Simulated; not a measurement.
Rh: single-point calculation

System: Rh (I4/mmm, 1 atom in the cell).
Method: DFT PBE, scalar-relativistic, plane waves, PAW, PAW set soft_1, no spin polarisation.

The structure derives from an entry of the Crystallography Open Database.

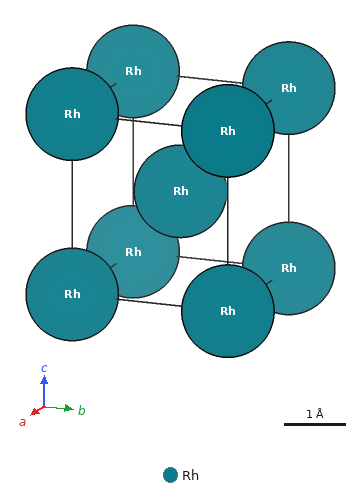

**Figure 1.** The structure (spheres-only view of the cell 2 times as large as that of the calculation, set on its symmetry axes, seen slightly off an axis).

Key numbers

```json
{"quantity": "outcome", "value": "converged"}
{"quantity": "space group (tolerance 0.01 Å)", "value": "I4/mmm (139)"}
{"quantity": "electrons treated", "value": "17"}
{"quantity": "free energy", "value": "−6402.1866 eV"}
{"quantity": "Fermi energy", "value": "27.005 eV"}
{"quantity": "gap on the k-point mesh", "value": "none (metallic)"}
{"quantity": "pressure", "value": "77.08 GPa"}
{"quantity": "largest force (length of the vector)", "value": "under 0.001 eV/Å"}
{"quantity": "hardware", "value": "1 thread of Arm Neoverse V1, 24 GiB of memory available, shared host"}
{"quantity": "wall time", "value": "12 s"}
{"quantity": "peak memory", "value": "0.37 GiB"}
```

Remarks

The cell is under a pressure of 77 GPa at this level, so it is not at its equilibrium volume.

The input
```yaml
crystal:
  lattice:
    - [0.0, 1.9519896023, 1.5483181526]
    - [1.9519896023, 0.0, 1.5483181526]
    - [1.9519896023, 1.9519896023, 0.0]
  atoms:
    - { symbol: Rh, position: [0.0, 0.0, 0.0] }
basis:
  ecutwfc: 420
kpoints:
  mp_grid: { grid: [22, 22, 22] }
hamiltonian:
  xc: pbe
  pseudopotentials: { kind: paw, paw: { folder: soft_1 } }
scf:
  occupations: { method: gaussian, width: 0.15 }
output:
  forces: true
  stress: true
  eigenvalues: true
  write_density: true
  write_potential: true
  elf: true
  volumetric_format: npy
```

Launched with:
```bash
dft run input.yaml --threads 1 --pin off --max-ram 2048MiB --backend cpu --events-out ev --progress --plain --runs-dir out
```

The program's output
```
Engine: dft, aarch64-unknown-linux-gnu
Pseudopotentials: kind: paw
Pseudopotential: Rh, paw, valence charge 17, recommended cutoff 420 eV (normal), [file]
Functional definition: PBE
  parameter kappa = 0.804
  parameter beta = 0.06672455060314922
  exchange = pbe_x(kappa = kappa, mu = beta*pi^2/3)
  correlation = pbe_c(beta = beta)
Crystal: 1 atoms, lattice volume = 11.799 Å³
Basis set: ecut = 420 eV, 241 PW (Γ), exchange–correlation on 36×36×40 points (8 copies of the dense FFT grid, shifted against one another)
Bands: 13, of which v1, the nominal top of the filled ones, is band 9 counted from 1 (8 counted from 0)
Symmetry: 16 space group operations
Space group: I4/mmm (ITA 139), of the structure as read, at distance tolerance 2.3e-5 Å
k-points: 834 of 10648
Non-local potential: Rh, projectors of the file, l = 0: 3, l = 1: 2, l = 2: 2, l = 3: 1
PAW form: soft (Blöchl's): semilocal exchange-correlation on the pseudo side does not see the compensation charge
PAW one-centre angular grid: Rh, 590 points (default); XC on 64 Gauss nodes
Initial density: superposition of atomic densities (chi_scale 0.1, normalization cell)
Initial wavefunctions: pseudopotential atomic-orbital guess
Functional: x = pbe(κ = 0.804, μ = 0.2195149727645171), c = pbe(β = 0.06672455060314922)
SCF iter   1: F=—  HF=-6402.522233 eV  |F-HF|=—  |Δ(HF+E_count)|=         —  Δρ=1.05e-1  dr2=1.06e0  ethr=3.10e-3  ⟨swp⟩=4.9  Hψ=56497  notcnv=0
preconditioner: auto → none  [metal: Δε(μ)=0.002 eV  Ē_g=15.504 eV  σ=0.150 eV  W_gap=0.01  n_scr=0 (ndim 8)  ℏωp=32.4 eV  f_vac=0.000  D(μ)=1.34/eV (n_scr^D=14)]
SCF iter   2: F=—  HF=-6402.199336 eV  |F-HF|=—  |Δ(HF+E_count)|=   3.23e-1  Δρ=3.58e-2  dr2=5.75e-2  ethr=3.10e-3  ⟨swp⟩=2.7  Hψ=27334  notcnv=0  defer=213
SCF iter   3: F=—  HF=-6402.186002 eV  |F-HF|=—  |Δ(HF+E_count)|=   1.33e-2  Δρ=1.51e-2  dr2=7.03e-3  ethr=3.38e-4  ⟨swp⟩=2.7  Hψ=20180  notcnv=0  defer=213
SCF iter   4: F=—  HF=-6402.186544 eV  |F-HF|=—  |Δ(HF+E_count)|=   5.41e-4  Δρ=9.77e-4  dr2=4.16e-5  ethr=4.14e-5  ⟨swp⟩=1.1  Hψ=11124  notcnv=0  defer=213
SCF iter   5: F=—  HF=-6402.186561 eV  |F-HF|=—  |Δ(HF+E_count)|=   1.72e-5  Δρ=1.26e-4  dr2=4.39e-7  ethr=2.45e-7  ⟨swp⟩=2.1  Hψ=17317  notcnv=0  defer=213
SCF iter   6: F=-6402.186561 eV  HF=-6402.186561 eV  |F-HF|=1.10e-9  |Δ(HF+E_count)|=   2.06e-7  Δρ=1.32e-5  dr2=7.28e-9  ethr=5.88e-10  ⟨swp⟩=8.8  Hψ=68596  notcnv=0
SCF 1 converged in 6 iterations: F = -6402.186561 eV  dr2 = 7.28e-9
  greatest PAW one-centre occupation: 1.000 electrons in one spin orbital (limit 2), on the Rh atom at site 0 (counted from 0), in its partial waves of l = 0
SCF converged after 6 iterations
Free energy (F): -6402.186561 eV
Harris-Foulkes:  -6402.186561 eV  (|F-HF|=1.10e-9)
Internal energy: -6402.169325 eV  (E = F + TS)
E sigma→0 (E₀):  -6402.177943 eV
Entropy (-TS):   -0.017236 eV (-17.236 meV/atom)
Fermi energy:    27.005484 eV
--- Per-component energies (eV) ---
  E_band       = -13.253456
  E_kinetic    = 545.968447
  E_local      = -1287.147138  (includes V_loc(G=0)·N_el)
  E_nonlocal   = 299.698043
  E_hartree    = 488.371955
  E_xc         = -204.429916
  E_vxc        = -256.816805  (∫ρ·V_xc dr)
  E_paw        = -3604.933137  (= ΣΔE_a)
  E_vpaw       = -291.702662  (= ΣTr[D̂ρ^β])
  E_aug_tail   = 0.000173  (compensation charges beyond the density's cutoff)
  E_ewald      = -2639.697751
  E_smearing   = -0.017236  (= −TS)
  E_closure    = 0.000000  (closes the sum)
  Σ components = -6402.186561   (vs F -6402.186561, Δ=0.00e0)
--- Forces (eV/Å), atoms counted from 1 ---
  atom   1  Rh     0.00000000     0.00000000     0.00000000
  max |Σ_I F_I| component: 2.47e-32 eV/Å
--- Stress (GPa, compression-positive) ---
       63.455810       0.000000       0.000000
        0.000000      63.455810       0.000000
        0.000000       0.000000     104.336644
  P = ⅓ Tr σ = 77.0828 GPa (770.828 kbar)
--- Band table (eV; the first three rows and the last of 834) ---
  k-point 0: bands = ["-52.1447", "-19.3895", "-19.3895", "-19.2692", "18.0702", "22.8980", "22.8980", "24.0197", "25.2987", "26.8261", "43.7766", "46.2144", "46.2144"]
  k-point 1: bands = ["-52.1401", "-19.4054", "-19.3968", "-19.2801", "18.1698", "22.9008", "22.9290", "24.0294", "25.2687", "26.7936", "43.9122", "46.2281", "46.3629"]
  k-point 2: bands = ["-52.1269", "-19.4642", "-19.4179", "-19.2993", "18.4581", "22.9052", "22.9808", "24.1020", "25.1945", "26.7096", "44.2790", "46.2030", "46.8010"]
  k-point 833: bands = ["-51.7542", "-20.3166", "-20.1465", "-20.1465", "19.2711", "19.4073", "28.0634", "28.4979", "28.4979", "34.9378", "38.6199", "38.6199", "46.4946"]
```

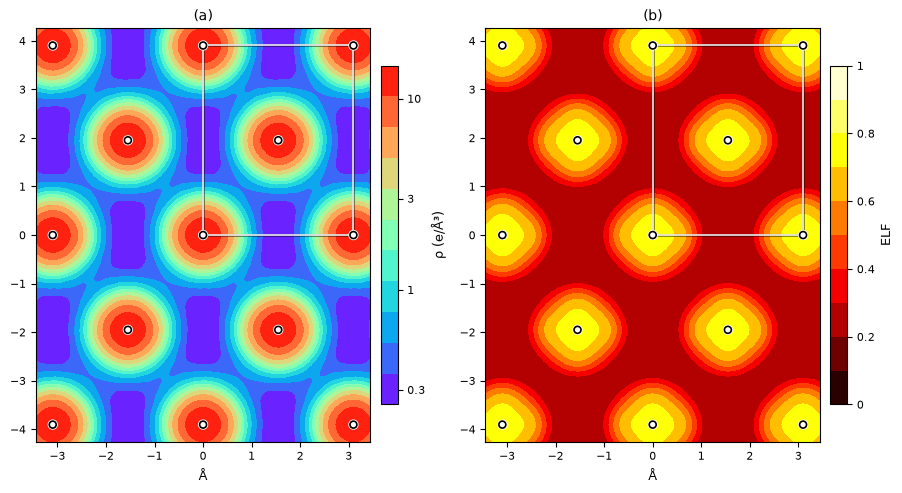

**Figure 2.** (a) valence pseudo-density; (b) electron localisation function on the (110) plane of the conventional cell. Circles mark the nuclei in the plane (Rh). Rh–Rh (2.49 Å): ρ at the midpoint is about 0.51 e/Å³; the ELF is about 0.25 at the midpoint; no localised pair between them. Away from the nuclei the density in this plane falls to 0.25 e/Å³ at its lowest. The strong features right at Rh lie inside the PAW spheres (semicore, d or f shells) and say nothing about bonding. In a PAW calculation such maps are meaningful between the atoms, not at the nuclei.
